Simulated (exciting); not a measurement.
# X-ray absorption near the Cd L₃ edge of KCdF₃ from the Bethe–Salpeter equation

KCdF₃, cubic, space group Pm3̄m (No. 221), with a = 4.382 Å. The absorbing Cd atom has six F at 2.19 Å as nearest neighbours. The all-electron program exciting solved the Bethe–Salpeter equation for the Cd L₃ edge on LDA bands, with 35 empty bands on 3 × 3 × 3 k-points and a Lorentzian half width of 1.25 eV. The legend names which part of the interaction between the excited electron and the core hole is kept.

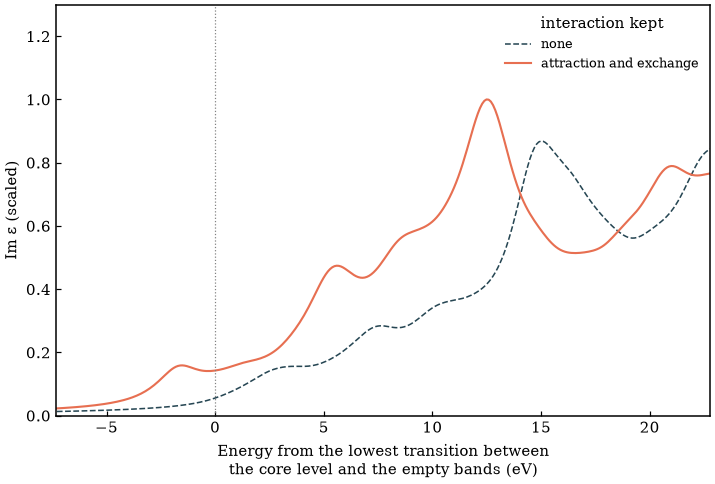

In the range drawn the curve without any interaction is highest at 15.0 eV, the one with the full interaction at 12.5 eV. Of the absorption drawn, the part below 3 eV rises from 5 to 8 %. The small maximum at −1.5 eV lies under the onset: there the electron is bound to the core hole. On 27 k-points such energies aren't converged. Fine structure above the first lines is partly a ripple of the mesh. The structure is taken as given: this run doesn't tell whether it is the form that the compound takes at room conditions.

Unless a measurement is named, the values are calculated.

Wall times in the study that this comes from, which may hold more runs than are used here (exciting, LDA, LAPW, KCdF3, 5 atoms, k-mesh 3×3×3), on shared hosts:

| run | empty bands | hardware | runs | wall time |
| --- | --- | --- | --- | --- |
| SCF | – | 2 MPI ranks of Intel Xeon Platinum 8259CL at 2.50GHz (Skylake/Cascade Lake) | 2 | 45 to 46 s each |
| core-level BSE | 35 | 2 MPI ranks of Intel Xeon Platinum 8259CL at 2.50GHz (Skylake/Cascade Lake) | 1 | 25 min |
| independent-particle core spectrum, from stored matrix elements | 35 | 2 threads of Intel Xeon Platinum 8259CL at 2.50GHz (Skylake/Cascade Lake) | 1 | 3 s |

Each time is that of one step. Some steps read the files of earlier runs, which need not all be listed here.
